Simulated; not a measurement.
# Si8S (slab): what the fields show

Input

```
crystal:
  lattice:
    - [3.8155170197, 0.0, 0.0]
    - [0.0, 6.3129357895, 0.0]
    - [0.0, 0.0, 21.2318711397]
  atoms:
    - { symbol: Si, position: [0.0, 0.9369021388, 0.1883960191] }
    - { symbol: Si, position: [0.0, 0.5630978612, 0.1883960191] }
    - { symbol: Si, position: [0.5, 0.4369021388, 0.2402729771] }
    - { symbol: Si, position: [0.5, 0.0630978612, 0.2402729771] }
    - { symbol: Si, position: [0.5, 0.9332664454, 0.3446595292] }
    - { symbol: Si, position: [0.5, 0.5667335546, 0.3446595292] }
    - { symbol: Si, position: [0.0, 0.4266292815, 0.387712938] }
    - { symbol: Si, position: [0.0, 0.0733707185, 0.387712938] }
    - { symbol: S, position: [0.3333333333, 0.5932959481, 0.5290099523], spin: 2.0 }
basis:
  ecutwfc: 420
kpoints:
  mp_grid: { grid: [7, 4, 1] }
hamiltonian:
  xc: pbe
  pseudopotentials: { kind: paw, paw: { folder: soft_1 } }
  dispersion: d3bj
scf:
  occupations: { method: gaussian, width: 0.05 }
output:
  forces: true
  eigenvalues: true
  populations: true
  write_density: true
  write_potential: true
  elf: true
  volumetric_format: npy
magnetization:
  spin_polarized: true
efield:
  axis: 3
  dipole_correction: true
  ramp_width: 0.04
```

Launched as:

```sh
dft run input.yaml --threads 1 --pin off --max-ram 3072MiB --backend cpu --events-out ev --progress --plain --runs-dir out
```

A point of a scan over the structure, not its minimum; not relaxed (largest force 1.0 eV/Å); PAW files of the earlier set (soft_1); spin-polarised.

These are results of DFT PBE+D3(BJ), scalar-relativistic, plane waves, PAW, not measurements.

The density is the valence pseudo-density of a PAW calculation; it isn't the true density close to the nuclei.

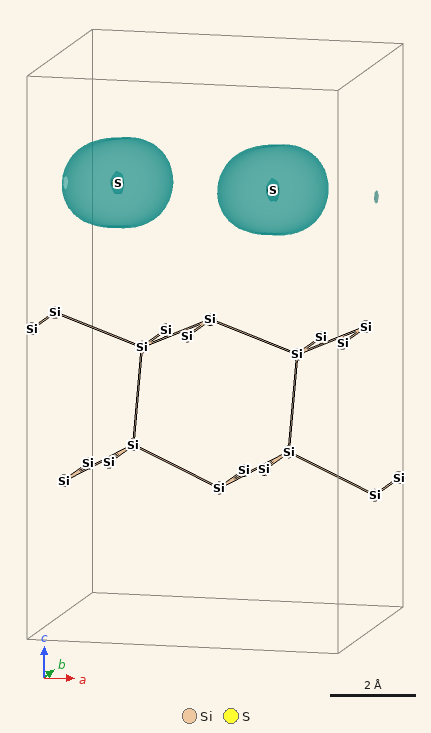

Figure 1. Isosurface of the spin density at +0.04 e/Å³ (teal), seen slightly off an axis. Sticks mark near contacts.

Question: Describe the spin distribution.

Answer: The spin density sits on S: +1.4 μB in one cell of 9 atoms: a single local moment. The cell of the calculation (9 atoms) carries 1.5 μB of net spin moment.

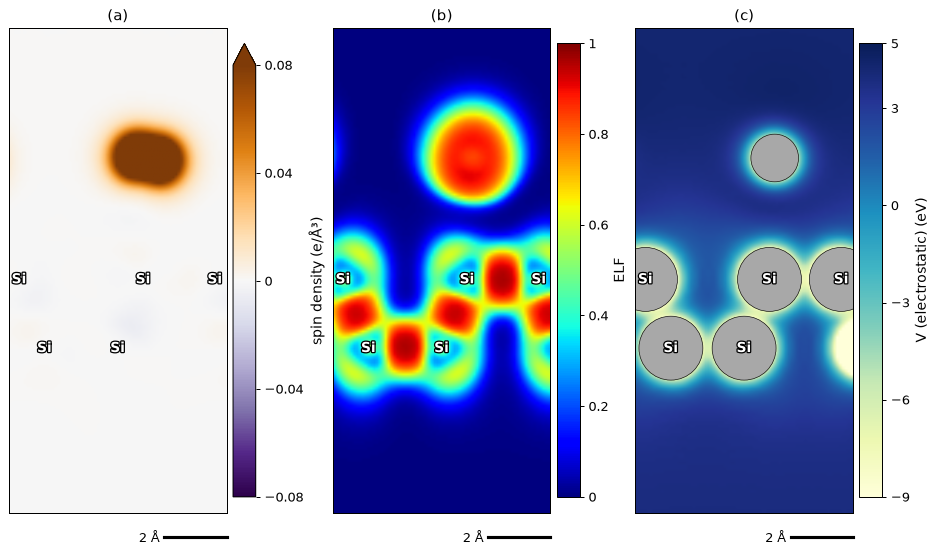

Figure 2. (a) magnetisation density (up minus down); (b) ELF; (c) electrostatic potential energy of an electron on the (100) plane of the calculation cell, a cut from vacuum to vacuum. Grey discs cover the atomic cores in the potential map.

Question: What do the fields say about this system?

Answer:
- The plane passes through Si nuclei.
- Atoms just off the plane (S, 0.6 Å away) can leave unmarked features too.
- Si–Si (2.31 Å): the ELF peaks at about 0.95 between the atoms.
- Si–Si (2.36 Å): the ELF peaks at about 0.95 between the atoms.

Question: Does the calculation give a band gap?

Answer: It is metallic or semimetallic at this level of theory: no gap opens.

Timing: the PBE+D3(BJ) single point behind this (9 atoms in its input) took 1.8 min of wall time on one thread of Arm Neoverse V2, with a peak memory of 0.74 GiB. The host was shared, so the time is rough. The program was a development build.
